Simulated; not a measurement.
# F_i (void) in SrO (Fm-3m), charge 0, part 2 of 2

Wanted: the geometry of F_i (void) at charge 0 in SrO (Fm-3m), and the states that it brings. We take a cell of 54 host atoms with 1 F put in.

Plane-wave PAW DFT, r2SCAN; relaxation and single points of a defect supercell.

So far: The structure; Relaxation, r2SCAN.

## 3. Single point on the relaxed structure

Level of this step: plane-wave PAW DFT, r2SCAN; single point of a neutral defect supercell on the structure relaxed with r2SCAN; PAW set soft_1.

Defect states can disperse in a cell of this size, so the energy is taken again at a 2×2×2 shifted mesh, on the relaxed structure. This run also reports how far each state near the gap is spread, and the spin density at the nuclei.

The sampling is now a 2×2×2 shifted mesh.

q0_M1.point/input.yaml reads:

```yaml
crystal:
  checkpoint: "../q0_M1.relax.run"
  host: checkpoint
basis:
  ecutwfc: 500
  xc_grid: 2
hamiltonian:
  xc: r2scan
  pseudopotentials: { kind: paw, paw: { folder: soft_1 } }
kpoints:
  mp_grid: { grid: [2, 2, 2], shift: [0.5, 0.5, 0.5] }
magnetization:
  spin_polarized: true
  initial_magnetization: 1
  spin_locking: { lock_magnetization: hard }
scf:
  occupations: { method: fermi_dirac, width: 0.01 }
  max_iter: 100
output:
  forces: true
  eigenvalues: true
  charged_corrections:
    epsilon: 3.86
    static_epsilon: 21.43
    defect_position: [0.25, 0.25, 0.916667]
  eigenstates: { localisation: true }
  populations: true
  efg: {}
  band_densities: [{ bands: [v1, v1] }, { bands: [c1, c1] }]
  write_density: true
  write_potential: true
  volumetric_format: npy
checkpoint:
  read: "../q0_M1.relax.run"
  write: "../q0_M1.point.run"
  compress: false
  write_wavefunctions: false
  write_every: 100000
```

Launch:

```sh
> dft run input.yaml --threads 4 --pin off --max-ram 7536MiB --backend cpu --events-out ev --progress --plain --runs-dir out
```

Numbers of over 12 decimals in the logs are rounded to 6 here.

Output:

```text
[...]
crystal.checkpoint: the structure is that of <dir>, a `relax` run, at its step 10: its result, under r2scan at a charge of 0 e; 55 atoms read, 0 with a starting moment; crystal.structure_sha256 for this input is
Sr: output.efg is read without spin–orbit coupling, which moves field gradients at and beside such atoms by some per cent and up to a factor of two; PAW files take it under magnetization.noncollinear and magnetization.spin_orbit
[...]
Crystal: 55 atoms, lattice volume = 927.516 Å³
Basis set: ecut = 500 eV, 23505 PW (Γ), exchange–correlation on 160×160×160 points (8 copies of the dense FFT grid, shifted against one another)
Bands: 275, of which v1, the nominal top of the filled ones, is band 220 counted from 1 (219 counted from 0)
Symmetry: 1 space group operations
[...]
k-points: 4 of 8 (time reversal used)
[...]
Stability of the state it starts from, as read at its close in the collinear treatment: not read, because the mixer in use, unlike msr1, does not test its closes by its own steps (another_mixer); its run was given moments
Starting moments: Σ|m| = 1 μB on 55 of 55 sites; this step starts from the density that it was given
[...]
SCF iter   9: F=-112238.719894 eV  HF=-112238.719894 eV  |F-HF|=1.54e-9  |Δ(HF+E_count)|=   1.27e-7  Δρ=1.40e-6 (↑1.23e-6 ↓1.40e-6)  dr2=4.45e-8  dr2_τ=7.43e-10  dr2_m=5.99e-10  M=1.000 μB ∫|m|=1.156 μB  ethr=2.28e-11  ⟨swp⟩=17.4  Hψ=21353  notcnv=0
SCF 1 converged in 9 iterations: F = -112238.719894 eV  dr2 = 4.45e-8
[...]
this state was not tested for a lower state beside it, because the mixer in use, unlike msr1, does not test its closes by its own steps (another_mixer; see scf.mixing.algorithm and scf.lower_state_search)
SCF converged after 9 iterations
Magnetization: 1.0000 μB (220.0000 up, 219.0000 down)
Absolute magnetization: 1.1554 μB (∫|ρ↑−ρ↓|, with the PAW one-centre terms)
[...]
Per-site moments (μB) at R_I (Å): [(-0.00104618, 0.940452), (0.00165908, 1.038319), (1.0823210232621032e-5, 1.060263), [... 52 left out ...]
Free energy (F): -112238.719894 eV
[...]
Internal energy: -112238.719894 eV  (E = F + TS)
E sigma→0 (E₀):  -112238.719894 eV
Fermi energy:    7.907716 (↑ 9.630362, ↓ 7.907517) eV
[...]
--- Forces (eV/Å), atoms counted from 1 ---
  atom   1  Sr     0.00945275    -0.02355158     0.00535415
  atom   2  O     -0.00350572     0.00497194    -0.00476631
  [... 2 atoms left out ...]
  atom   5  Sr     0.02446856    -0.01075521     0.01539259
  [... 2 atoms left out ...]
  atom   8  O     -0.00529220     0.00438618    -0.01894137
  [... 2 atoms left out ...]
  atom  11  Sr    -0.00413495    -0.00324722    -0.00701072
  [... 8 atoms left out ...]
  atom  20  O      0.01483642    -0.04048289     0.02240191
  [... 2 atoms left out ...]
  atom  23  Sr     0.00712502    -0.01626204     0.01073330
  [... 2 atoms left out ...]
  atom  26  O     -0.00945249    -0.00543668    -0.00786935
  [... 3 atoms left out ...]
  atom  30  O     -0.01692769     0.01140691    -0.01074838
  [... 11 atoms left out ...]
  atom  42  O     -0.00629991    -0.00131913    -0.00513681
  [... 12 atoms left out ...]
  atom  55  F     -0.01579773     0.04504537    -0.00696158
  max |Σ_I F_I| component: 4.55e-3 eV/Å
--- PAW observables at the nuclei: V_zz in 10²¹ V/m², potentials from the cell's mean, atoms counted from 1 ---
  atom   1  Sr V_zz =    -7.201829   η = 0.2781   by run symmetry: allowed
            electrostatic potential = -5511.242149 V   contact ρ = 414135.692842 e/Å³   contact ρ_s (e/Å³): all electrons -0.114821, valence -0.110618
  [... 6 lines on atoms farther from the defect left out ...]
  atom   5  Sr V_zz =    -7.305332   η = 0.2864   by run symmetry: allowed
[...]
atom   8  O  V_zz =    -1.215629   η = 0.3621   by run symmetry: allowed
[...]
atom  11  Sr V_zz =    -2.686471   η = 0.0590   by run symmetry: allowed
[...]
atom  20  O  V_zz =   +20.482744   η = 0.0016   by run symmetry: allowed
[...]
atom  23  Sr V_zz =    -7.217792   η = 0.2792   by run symmetry: allowed
[...]
atom  26  O  V_zz =    -1.262727   η = 0.3232   by run symmetry: allowed
[...]
atom  30  O  V_zz =    -1.215316   η = 0.3566   by run symmetry: allowed
[...]
atom  42  O  V_zz =    -0.304233   η = 0.5972   by run symmetry: allowed
[...]
atom  55  F  V_zz =    +4.750428   η = 0.0090   by run symmetry: allowed
[...]
--- Band table (eV; the first three rows and the last of 8) ---
[...]
[... further k-points left out ...]
--- Löwdin populations: 55 sites ---
  site symbol       q [e]    m [muB]
     0     Sr      8.3144    -0.0033
     1      O      7.3756     0.0016
  [... 2 atoms left out ...]
     4     Sr      8.3139    -0.0034
  [... 2 atoms left out ...]
     7      O      7.3635     0.0195
  [... 2 atoms left out ...]
    10     Sr      8.3280    -0.0005
  [... 8 atoms left out ...]
    19      O      6.9044     0.7862
  [... 2 atoms left out ...]
    22     Sr      8.3145    -0.0033
  [... 2 atoms left out ...]
    25      O      7.3657     0.0159
  [... 3 atoms left out ...]
    29      O      7.3640     0.0187
  [... 11 atoms left out ...]
    41      O      7.3756     0.0013
  [... 12 atoms left out ...]
    54      F      7.7211     0.0954
  spilling = 0.017785 (of n_electrons = 439.000000)
--- Band densities, each state counted as filled ---
  window                                       electrons  max residual (eV)  cut levels
  bands: [v1, v1]                    1.000000 + 1.000000             2.4e-4           0
  bands: [c1, c1]                    1.000000 + 1.000000             2.3e-4           0
```

Elapsed: 4.4 min, on 4 threads of Arm Neoverse V2, shared host; peak memory 6.5 GiB; 16 min of CPU time.

The column dr2 measures how far the density is from self-consistency, as an energy; F and HF (Harris–Foulkes) agree once it is small.

Under r2SCAN at a 2×2×2 shifted mesh the largest force component on this structure is 0.05 eV/Å.

States next to the filling edge at the first k-point, on the run's own zero (eigenstates.tsv). The participation number counts the atoms that a state is spread over, of 55; bands count from 0.

| spin | band | energy (eV) | occupation | participation | largest share on | share |
| --- | --- | --- | --- | --- | --- | --- |
| down | 213 | 7.445 | 1.00 | 17.7 | O30 | 0.13 |
| down | 214 | 7.450 | 1.00 | 20.6 | O8 | 0.09 |
| down | 215 | 7.500 | 1.00 | 16.3 | O30 | 0.12 |
| down | 216 | 7.526 | 1.00 | 12.2 | O26 | 0.22 |
| down | 217 | 7.582 | 1.00 | 9.0 | O26 | 0.27 |
| down | 218 | 7.616 | 1.00 | 7.1 | O8 | 0.27 |
| down | 219 | 8.238 | 0.00 | 2.3 | O20 | 0.65 |
| down | 220 | 11.891 | 0.00 | 49.5 | Sr15 | 0.03 |
| down | 221 | 11.922 | 0.00 | 49.3 | Sr5 | 0.03 |
| down | 222 | 11.982 | 0.00 | 47.9 | Sr39 | 0.03 |
| down | 223 | 12.368 | 0.00 | 48.4 | Sr45 | 0.03 |
| up | 214 | 7.440 | 1.00 | 20.0 | O8 | 0.09 |
| up | 215 | 7.452 | 1.00 | 11.4 | O26 | 0.19 |
| up | 216 | 7.485 | 1.00 | 15.7 | O8 | 0.13 |
| up | 217 | 7.518 | 1.00 | 10.7 | O26 | 0.25 |
| up | 218 | 7.565 | 1.00 | 12.3 | O26 | 0.15 |
| up | 219 | 7.581 | 1.00 | 8.7 | O8 | 0.24 |
| up | 220 | 11.890 | 0.00 | 49.5 | Sr15 | 0.03 |
| up | 221 | 11.914 | 0.00 | 49.3 | Sr11 | 0.03 |
| up | 222 | 11.976 | 0.00 | 47.9 | Sr39 | 0.03 |
| up | 223 | 12.368 | 0.00 | 48.4 | Sr45 | 0.03 |
| up | 224 | 12.381 | 0.00 | 49.8 | Sr3 | 0.03 |

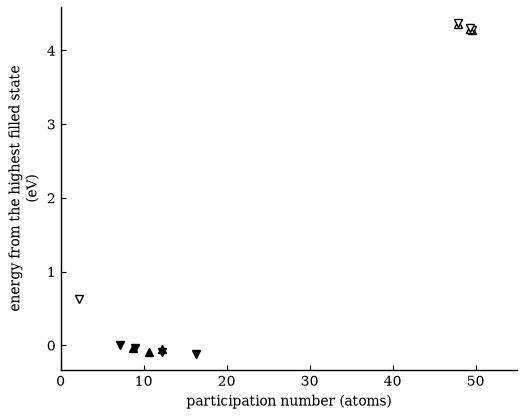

States next to the filling edge at the first k-point: energy against spread. Filled marks are occupied, open marks empty; triangles up and down are the spins.

Under r2SCAN at the first k-point of a 2×2×2 shifted mesh, the highest filled state is spin down, spread over 7 of 55 atoms, and the lowest empty one, 0.62 eV above it, is spin down, spread over 2 of 55 atoms.

Valence electrons by atom (Löwdin), nearest atoms first, with the excess over far atoms of the same element, which can also hold differences between inequivalent host sites (the log counts sites from 0):

| atom | distance from the centre (Å) | electrons | excess |
| --- | --- | --- | --- |
| F55 | 0.37 | 7.721 | - |
| Sr11 | 2.12 | 8.328 | -0.002 |
| Sr23 | 2.36 | 8.314 | -0.015 |
| Sr1 | 2.36 | 8.314 | -0.015 |
| Sr5 | 2.38 | 8.314 | -0.016 |
| O26 | 2.46 | 7.366 | -0.008 |
| O30 | 2.47 | 7.364 | -0.010 |
| O8 | 2.47 | 7.363 | -0.010 |

The largest moments in the atoms' spheres: O20 0.70, F55 0.11, O34 0.02, O50 0.02, O32 0.02, O8 0.02 μB.

Contact couplings A = (2/3) μ0 ge μB gN μN ρs / (2S h), for each element's most abundant magnetic isotope:

| atom | isotope | distance from the centre (Å) | contact spin density (e/Å³) | A (MHz) |
| --- | --- | --- | --- | --- |
| F55 | 19F | 0.37 | 0.337 | 210.2 |
| O20 | 17O | 2.57 | 0.781 | -70.1 |
| Sr35 | 87Sr | 4.35 | -0.139 | 4.0 |
| Sr13 | 87Sr | 4.35 | -0.138 | 4.0 |
| Sr31 | 87Sr | 4.36 | -0.134 | 3.9 |
| Sr1 | 87Sr | 2.36 | -0.115 | 3.3 |
| Sr23 | 87Sr | 2.36 | -0.115 | 3.3 |
| Sr5 | 87Sr | 2.38 | -0.113 | 3.3 |
| O34 | 17O | 5.58 | 0.0280 | -2.5 |
| O50 | 17O | 5.58 | 0.0278 | -2.5 |

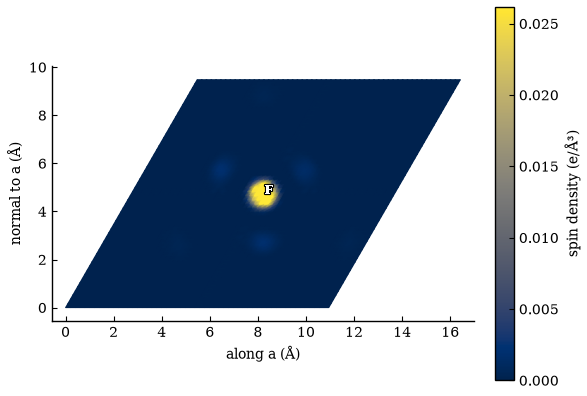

Spin density in the ac plane at fractional y = 0.250, through the centre, with atoms of F within 0.45 Å of it.

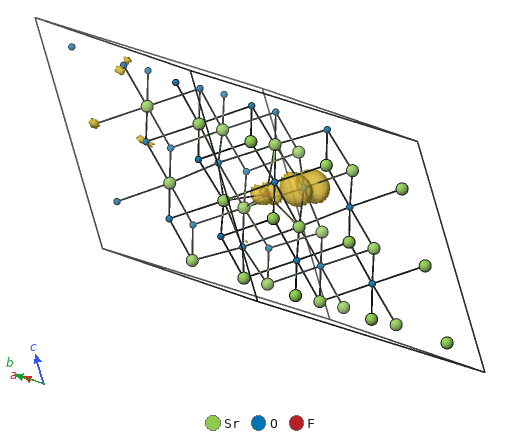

Surface of spin density = 0.039 e/Å³, which holds about 70 % of the integral of its size. Bonds to atoms that aren't drawn are left out.

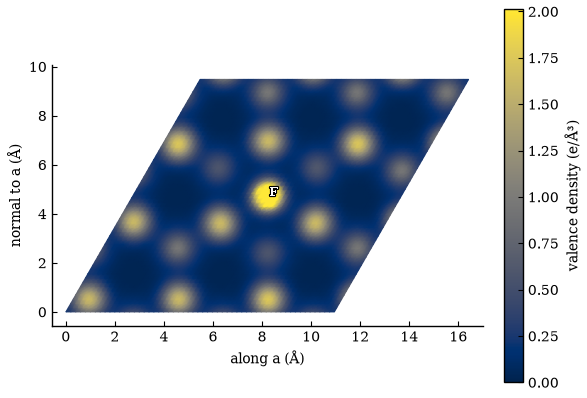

Valence density in the ac plane at fractional y = 0.250, through the centre, with atoms of F within 0.45 Å of it. It is the smooth field of the valence electrons, not physical close to the nuclei.

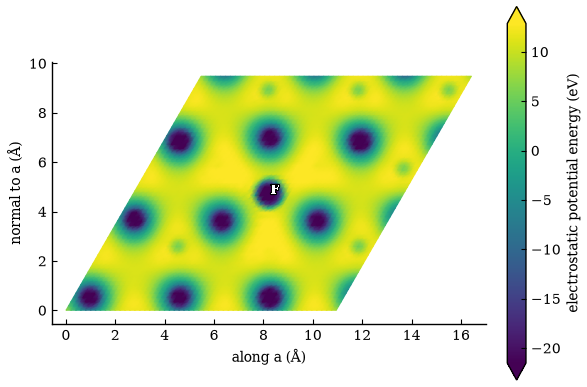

Electrostatic potential energy in the ac plane at fractional y = 0.250, through the centre, with atoms of F within 0.45 Å of it. With pseudopotentials it is smooth inside the atoms' cores, unlike the true potential.

From the caveats of place-levels on the r2SCAN run of this state at a 2×2×2 shifted mesh, each cut to its opening words:

- charge 0 (1 μB): its displacements don't fall off away from the defect: farther atoms stand 0.02 Å off the host's places
- charge 0 (1 μB): flagged: stability check not made

## 4. Results

| Item | Value |
| --- | --- |
| charge | 0 |
| total moment | 1.00 μB, locked in the input |
| energy gained in the first finished relaxation of this state as set up | 1.64 eV, from the start as set up |
| largest displacement from the places given at the start | 0.37 Å |
| neighbours of F55 | O 2.20, Sr 2.27, Sr 2.28, Sr 2.28, Sr 2.49, O 2.61, O 2.61, O 2.62 Å |
| highest filled state at the first k-point | spin down, spread over 7 of 55 atoms |
| lowest empty state at the first k-point | 0.62 eV above it, spin down, spread over 2 of 55 atoms |
| largest moment in an atom's sphere | 0.70 μB on O20 |
| largest contact hyperfine coupling | 210 MHz (19F, F55) |

**Reading.** At charge 0 the cell relaxes by 1.64 eV from its start (a figure that depends in part on that start) in its first finished relaxation; after the last one (r2SCAN) atoms stand up to 0.37 Å from the places given at the start; at the first k-point the highest filled state is spread over 7 of 55 atoms and the lowest empty one lies 0.62 eV above it. place-levels (r2SCAN) holds charge 0 at 1 μB, and puts (0/−1) at 0.32 eV above the valence top, with a gap of 3.80 eV. The energy fell by 1.640 eV from the randomly displaced start; against the sites as typed, F55 ends farthest off, by 0.37 Å. Limits: r2SCAN makes the gap too small and tends to spread out bound carriers.

[Logs are printed without paths, hosts, clocks, repeated set-up lines and the standing remarks that a program may print on its own settings, such as how far it seeks lower states.]

[Hosts, paths, dates, database ids (printed as entryN), source tags and the programs' standing remarks are cut or masked in the printed files.]

[A defect's name tells the site on which it was built; relaxed atoms can leave that site.]

[For some hosts the program warned that the k-mesh of the response run may be too coarse for force constants and the static dielectric constant; such warnings are not shown here.]
